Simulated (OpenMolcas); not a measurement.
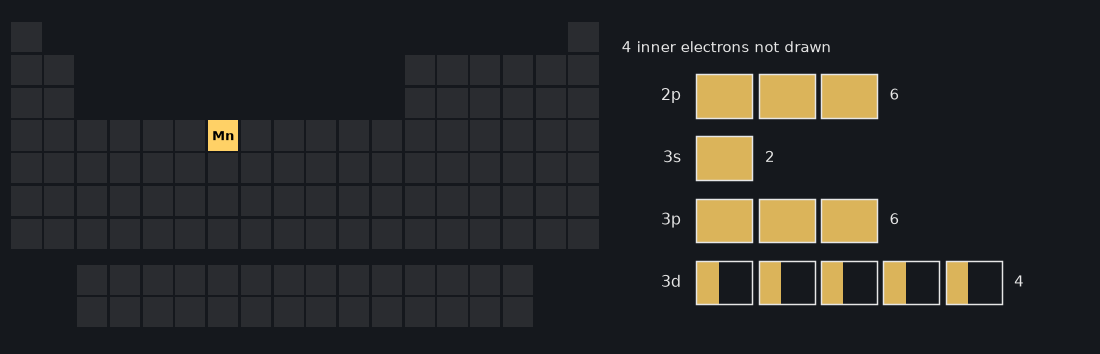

Left, the place of manganese in the periodic table; right, the outer shells of the leading configuration of the lowest level: a box for each of the 2l + 1 orbitals, shaded by the share of the shell that is filled, with the electron count at the right.

**Multiconfigurational calculation for Mn³⁺ (part 1 of 2)**

System: Mn³⁺, among 4 point charges of −1 e at 2.22 Å, tetrahedron (Td), whose field is part of the energies.
Method: state-averaged CASSCF, active space 4 electrons in the shell 3d, basis ANO-RCC-VDZP, DKH2 scalar Hamiltonian, spin-orbit coupling by RASSI with atomic mean-field integrals (OpenMolcas).

### Input
```
&GATEWAY
Coord
1

Mn 0.0 0.0 0.0
Basis=ANO-RCC-VDZP
Group=NoSym
NoMove
AngMom=0.0 0.0 0.0
AMFI
XField
4 Angstrom 0
1.281718 1.281718 1.281718 -1.000000
1.281718 -1.281718 -1.281718 -1.000000
-1.281718 1.281718 -1.281718 -1.000000
-1.281718 -1.281718 1.281718 -1.000000
&SEWARD
&RASSCF
FileOrb=start.orb
Symmetry=1
Spin=5
nActEl=4 0 0
Inactive=9
Ras2=5
CIRoot=5 5 1
SDav=5
CIMx=300
Iter=120 100
PrWF=0.3
OrbListing=Nothing
MaxOrb=0
>>> COPY $Project.JobIph JOB001
&RASSCF
FileOrb=start.orb
Symmetry=1
Spin=3
nActEl=4 0 0
Inactive=9
Ras2=5
CIRoot=45 45 1
SDav=45
CIMx=300
Iter=120 100
PrWF=0.3
OrbListing=Nothing
MaxOrb=0
>>> COPY $Project.JobIph JOB002
&RASSCF
FileOrb=start.orb
Symmetry=1
Spin=1
nActEl=4 0 0
Inactive=9
Ras2=5
CIRoot=50 50 1
SDav=50
CIMx=300
Iter=120 100
PrWF=0.3
OrbListing=Nothing
MaxOrb=0
>>> COPY $Project.JobIph JOB003
&RASSI
NrOfJobIphs=3 5 45 50
1 2 3 4 5
1 2 3 4 5 6 7 8 9 10 11 12 13 14 15 16 17 18 19 20 21 22 23 24 25 26 27
28 29 30 31 32 33 34 35 36 37 38 39 40 41 42 43 44 45
1 2 3 4 5 6 7 8 9 10 11 12 13 14 15 16 17 18 19 20 21 22 23 24 25 26 27
28 29 30 31 32 33 34 35 36 37 38 39 40 41 42 43 44 45 46 47 48 49 50
IphNames
JOB001
JOB002
JOB003
EJob
SpinOrbit
DIPRint=1.0
SOCoupling=1000.0
Subsets=2
Property=9
'ANGMOM' 1 'ANGMOM' 2 'ANGMOM' 3 'MLTPL  1' 1 'MLTPL  1' 2 'MLTPL  1' 3
'AMFI' 1 'AMFI' 2 'AMFI' 3
SOProperty=3
'ANGMOM' 1 'ANGMOM' 2 'ANGMOM' 3
```

The file start.orb holds starting orbitals from an earlier step. A driver script formed the levels outside the program, from RASSI's spin-orbit matrix and the active-space energies, averaged over the components of each term or state.

Hardware: 1 thread of Intel Xeon @ 2.50GHz (Skylake/Cascade Lake), 64 GiB of memory available, shared host.

Command:
```bash
OMP_NUM_THREADS=1 MOLCAS_MEM=1689 MOLCAS_PROJECT=a pymolcas a.inp > a.log  # once for each step of the input, in one work folder
```

### The program's output (extracts)
```
--- SEWARD ---
Basis set label: MN.ANO-RCC...5S4P2D1F.

      Electronic valence basis set:
      ------------------
      Associated Effective Charge  25.000000 au
      Associated Actual Charge     25.000000 au
      Nuclear Model: Point charge

      Shell  nPrim  nBasis  Cartesian Spherical Contaminant
         s      21       5        X
         p      15       4        X
         d      10       2                 X
         f       6       1                 X
                  Relativistic Douglas-Kroll-Hess integrals:
                    - DKH order of Hamiltonian: 2
                    - DKH order of Properties : 0
                  Atomic mean-field integrals
--- RASSCF ---
Wave function specifications:
      -----------------------------

      Number of closed shell electrons          18
      Number of electrons in active shells       4
      Max number of holes in RAS1 space          0
      Max nr of electrons in RAS3 space          0
      Number of inactive orbitals                9
      Number of active orbitals                  5
      Number of secondary orbitals              20
      Spin quantum number                      2.0
      State symmetry                             1
Orbital specifications:
      -----------------------

      Symmetry species                           1
                                                 a
      Frozen orbitals                            0
      Inactive orbitals                          9
      Active orbitals                            5
      RAS1 orbitals                              0
      RAS2 orbitals                              5
      RAS3 orbitals                              0
      Secondary orbitals                        20
      Deleted orbitals                           0
      Number of basis functions                 34
      Number of CSFs                             5
      Number of root(s) required                 5
      Iter CI   SX   CI       RASSCF       Energy    max ROT     max BLB   max BLB  Level Ln srch  Step   QN
          iter iter root      energy       change     param      element    value   shift minimum  type update
 Nr of preliminary CI iterations:   1
      Total energies have been shifted. Add                -1000.00 au
        1   1    6    0  -158.08046364    0.00E+00  -1.73E-01*   7  20 1 -3.32E-01*  0.00   0.00    SX    NO
        2   1    6    0  -158.23696172   -1.56E-01*  6.08E-02    9  22 1  2.30E-01*  0.15   0.00    SX    NO
        3   1    6    0  -158.25763017   -2.07E-02* -3.73E-02    7  20 1 -8.13E-02*  0.01   0.00    SX    NO
        4   1    6    0  -158.26168304   -4.05E-03* -2.09E-02    8  21 1  5.09E-02*  0.08   0.00    SX    NO
        5   1    6    0  -158.26315591   -1.47E-03*  7.33E-03    9  22 1 -2.81E-02*  0.04   0.64    QN   YES
        6   1    5    0  -158.26381064   -6.55E-04* -1.48E-04    9  22 1 -6.45E-04*  0.05   1.02    QN   YES
        7   1    4    0  -158.26381093   -2.91E-07*  2.31E-05    7  11 1  1.41E-05   0.05   1.00    QN   YES
        8   1    3    0  -158.26381094   -1.02E-09   5.48E-06    9  10 1  4.02E-06   0.05   0.83    QN   YES
      Convergence after  8 iterations
        9   1    3    0  -158.26381094   -9.87E-11   5.48E-06    9  10 1  1.48E-06   0.05   0.83    QN   YES
      Natural orbitals and occupation numbers for root  1
      sym 1:   1.000000   1.000000   1.000000   0.000000   1.000000
      Natural orbitals and occupation numbers for root  2
      sym 1:   1.000000   0.000000   1.000000   1.000000   1.000000
      Natural orbitals and occupation numbers for root  3
      sym 1:   0.000000   1.000000   1.000000   1.000000   1.000000
::    RASSCF root number  1 Total energy:  -1158.26464842
::    RASSCF root number  2 Total energy:  -1158.26464842
::    RASSCF root number  3 Total energy:  -1158.26464842
::    RASSCF root number  4 Total energy:  -1158.26255471
::    RASSCF root number  5 Total energy:  -1158.26255471
--- RASSCF ---
Wave function specifications:
      -----------------------------

      Number of closed shell electrons          18
      Number of electrons in active shells       4
      Max number of holes in RAS1 space          0
      Max nr of electrons in RAS3 space          0
      Number of inactive orbitals                9
      Number of active orbitals                  5
      Number of secondary orbitals              20
      Spin quantum number                      1.0
      State symmetry                             1
Orbital specifications:
      -----------------------

      Symmetry species                           1
                                                 a
      Frozen orbitals                            0
      Inactive orbitals                          9
      Active orbitals                            5
      RAS1 orbitals                              0
      RAS2 orbitals                              5
      RAS3 orbitals                              0
      Secondary orbitals                        20
      Deleted orbitals                           0
      Number of basis functions                 34
      Number of CSFs                            45
      Number of root(s) required                45
      Iter CI   SX   CI       RASSCF       Energy    max ROT     max BLB   max BLB  Level Ln srch  Step   QN
          iter iter root      energy       change     param      element    value   shift minimum  type update
 Nr of preliminary CI iterations:   1
      Total energies have been shifted. Add                -1000.00 au
        1   1    5    0  -158.09952411    0.00E+00  -1.73E-02   12  25 1 -1.80E-02*  0.05   0.00    SX    NO
        2   1    5    0  -158.10051246   -9.88E-04* -6.33E-03    9  22 1 -1.97E-02*  0.03   0.00    SX    NO
        3   1    5    0  -158.10067061   -1.58E-04*  4.22E-03    9  22 1  9.04E-03*  0.04   0.00    SX    NO
        4   1    5    0  -158.10072299   -5.24E-05*  2.39E-03    9  22 1 -5.61E-03*  0.03   0.00    SX    NO
        5   1    5    0  -158.10074053   -1.75E-05* -8.87E-04    9  22 1  3.24E-03*  0.04   0.63    QN   YES
        6   1    4    0  -158.10074974   -9.21E-06* -6.09E-06    9  22 1  1.24E-05   0.04   1.01    QN   YES
        7   1    2    0  -158.10074974   -3.09E-10   1.64E-07    9  22 1 -7.32E-07   0.04   1.01    QN   YES
      Convergence after  7 iterations
        8   1    2    0  -158.10074974   -2.27E-13   1.64E-07    9  22 1 -1.04E-07   0.04   1.01    QN   YES
      Natural orbitals and occupation numbers for root  1
      sym 1:   0.565722   0.592232   1.078389   0.576295   1.187362
      Natural orbitals and occupation numbers for root  2
      sym 1:   0.592811   0.566092   1.068076   0.575652   1.197369
      Natural orbitals and occupation numbers for root  3
      sym 1:   0.572330   0.596769   1.232507   0.566824   1.031570
::    RASSCF root number  1 Total energy:  -1158.15861785
::    RASSCF root number  2 Total energy:  -1158.15861785
::    RASSCF root number  3 Total energy:  -1158.15861785
::    RASSCF root number  4 Total energy:  -1158.15796443
::    RASSCF root number  5 Total energy:  -1158.15796443
::    RASSCF root number  6 Total energy:  -1158.15796443
::    RASSCF root number  7 Total energy:  -1158.15640748
::    RASSCF root number  8 Total energy:  -1158.15640748
::    RASSCF root number  9 Total energy:  -1158.15635078
::    RASSCF root number 10 Total energy:  -1158.15635078
::    RASSCF root number 11 Total energy:  -1158.15635078
::    RASSCF root number 12 Total energy:  -1158.14533971
::    RASSCF root number 13 Total energy:  -1158.14533971
::    RASSCF root number 14 Total energy:  -1158.14533971
::    RASSCF root number 15 Total energy:  -1158.14145740
::    RASSCF root number 16 Total energy:  -1158.14145740
::    RASSCF root number 17 Total energy:  -1158.14145740
::    RASSCF root number 18 Total energy:  -1158.14136461
::    RASSCF root number 19 Total energy:  -1158.14136461
::    RASSCF root number 20 Total energy:  -1158.14136461
::    RASSCF root number 21 Total energy:  -1158.14050526
::    RASSCF root number 22 Total energy:  -1158.13068977
::    RASSCF root number 23 Total energy:  -1158.13068977
::    RASSCF root number 24 Total energy:  -1158.13068977
::    RASSCF root number 25 Total energy:  -1158.12924288
::    RASSCF root number 26 Total energy:  -1158.12924288
::    RASSCF root number 27 Total energy:  -1158.12856700
::    RASSCF root number 28 Total energy:  -1158.12856700
::    RASSCF root number 29 Total energy:  -1158.12856700
::    RASSCF root number 30 Total energy:  -1158.12799185
--- RASSCF ---
Wave function specifications:
      -----------------------------

      Number of closed shell electrons          18
      Number of electrons in active shells       4
      Max number of holes in RAS1 space          0
      Max nr of electrons in RAS3 space          0
      Number of inactive orbitals                9
      Number of active orbitals                  5
      Number of secondary orbitals              20
      Spin quantum number                      0.0
      State symmetry                             1
Orbital specifications:
      -----------------------

      Symmetry species                           1
                                                 a
      Frozen orbitals                            0
      Inactive orbitals                          9
      Active orbitals                            5
      RAS1 orbitals                              0
      RAS2 orbitals                              5
      RAS3 orbitals                              0
      Secondary orbitals                        20
      Deleted orbitals                           0
      Number of basis functions                 34
      Number of CSFs                            50
      Number of root(s) required                50
      Iter CI   SX   CI       RASSCF       Energy    max ROT     max BLB   max BLB  Level Ln srch  Step   QN
          iter iter root      energy       change     param      element    value   shift minimum  type update
 Nr of preliminary CI iterations:   1
      Total energies have been shifted. Add                -1000.00 au
        1   1    5    0  -158.01983428    0.00E+00   8.55E-03   12  25 1 -8.92E-03*  0.04   0.00    SX    NO
        2   1    5    0  -158.02008053   -2.46E-04* -3.23E-03    9  22 1 -9.46E-03*  0.02   0.00    SX    NO
        3   1    5    0  -158.02012184   -4.13E-05* -2.17E-03    9  22 1  4.42E-03*  0.03   0.00    SX    NO
        4   1    5    0  -158.02013576   -1.39E-05* -1.25E-03    9  22 1 -2.78E-03*  0.03   0.00    SX    NO
        5   1    5    0  -158.02014059   -4.83E-06*  4.67E-04    9  22 1  1.63E-03*  0.03   0.63    QN   YES
        6   1    3    0  -158.02014322   -2.63E-06*  1.90E-06   12  25 1 -2.84E-06   0.03   1.00    QN   YES
        7   1    2    0  -158.02014322   -2.96E-11   7.21E-08    9  22 1 -3.07E-07   0.03   1.02    QN   YES
      Convergence after  7 iterations
        8   1    2    0  -158.02014322    1.14E-12   7.21E-08    9  22 1 -4.13E-08   0.03   1.02    QN   YES
      Natural orbitals and occupation numbers for root  1
      sym 1:   0.354270   0.354270   1.468596   0.354270   1.468596
      Natural orbitals and occupation numbers for root  2
      sym 1:   0.291545   0.965940   1.502048   0.284430   0.956037
      Natural orbitals and occupation numbers for root  3
      sym 1:   1.018688   0.270855   1.452496   0.331800   0.926161
::    RASSCF root number  1 Total energy:  -1158.10674655
::    RASSCF root number  2 Total energy:  -1158.10598981
::    RASSCF root number  3 Total energy:  -1158.10598981
::    RASSCF root number  4 Total energy:  -1158.10598981
::    RASSCF root number  5 Total energy:  -1158.10522964
::    RASSCF root number  6 Total energy:  -1158.10522964
::    RASSCF root number  7 Total energy:  -1158.10522964
::    RASSCF root number  8 Total energy:  -1158.10341274
::    RASSCF root number  9 Total energy:  -1158.10301078
::    RASSCF root number 10 Total energy:  -1158.10301078
::    RASSCF root number 11 Total energy:  -1158.10301078
::    RASSCF root number 12 Total energy:  -1158.10295766
::    RASSCF root number 13 Total energy:  -1158.10295766
::    RASSCF root number 14 Total energy:  -1158.09731228
::    RASSCF root number 15 Total energy:  -1158.09645857
::    RASSCF root number 16 Total energy:  -1158.09645857
::    RASSCF root number 17 Total energy:  -1158.09645857
::    RASSCF root number 18 Total energy:  -1158.09587385
::    RASSCF root number 19 Total energy:  -1158.09587385
::    RASSCF root number 20 Total energy:  -1158.09371393
::    RASSCF root number 21 Total energy:  -1158.09371393
::    RASSCF root number 22 Total energy:  -1158.09371393
::    RASSCF root number 23 Total energy:  -1158.06802663
::    RASSCF root number 24 Total energy:  -1158.05540913
::    RASSCF root number 25 Total energy:  -1158.05540913
::    RASSCF root number 26 Total energy:  -1158.05540913
::    RASSCF root number 27 Total energy:  -1158.05274846
::    RASSCF root number 28 Total energy:  -1158.05274846
::    RASSCF root number 29 Total energy:  -1158.02184157
::    RASSCF root number 30 Total energy:  -1158.02143089
```

(Continued in part 2.) Outcome of the run: converged.

Time and hardware: the OpenMolcas run behind this took 34 s on one thread of Intel Xeon Platinum 8259CL (Skylake/Cascade Lake). The machine was shared with other jobs, which can slow a run.
